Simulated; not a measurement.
# Infrared lines of RbCl

RbCl in the cubic space group Fm3̄m; a = 6.378 Å. The modes were computed with LDA by linear response (a plane-wave cutoff of 653 eV and 6 × 6 × 6 k-points), at the computed lattice constants. Each line is drawn with a width of 10 cm⁻¹, chosen for the plot; the lines are those of transverse modes, and the longitudinal ones of polar modes lie higher.

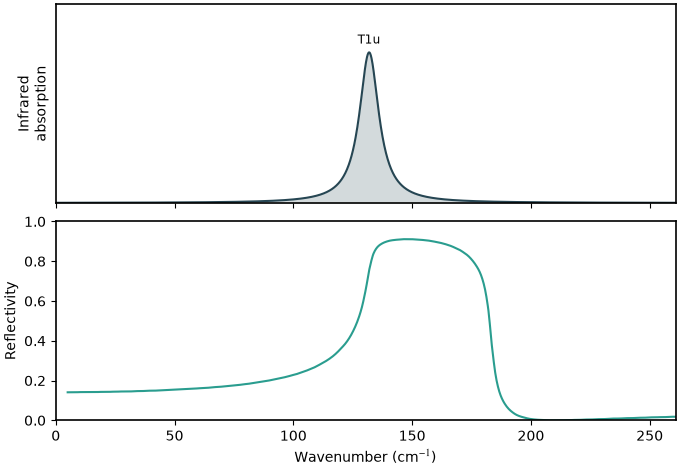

With two atoms in the primitive cell there are 3 optical modes. The two transverse ones lie at 131.9 cm⁻¹; the longitudinal one is lifted by its electric field. No mode appears in both spectra, as must be in a crystal with inversion symmetry. The vibrations raise the dielectric constant from 2.52 (electrons alone) to 4.85. By the Lyddane–Sachs–Teller relation the longitudinal partner of the single infrared mode then lies at 183 cm⁻¹. More than 80 % of the light is reflected from about 135 to 175 cm⁻¹: the reststrahlen band. The reflectivity treats each mode as an oscillator whose damping is assumed to be 2 % of its frequency.

Cost of the run (DFPT phonons and Raman tensors, LDA, RbCl, 2 atoms, k-mesh 6×6×6, cutoff 653.1 eV): 2.5 min of wall time on 2 threads of Arm Neoverse N1, shared host.
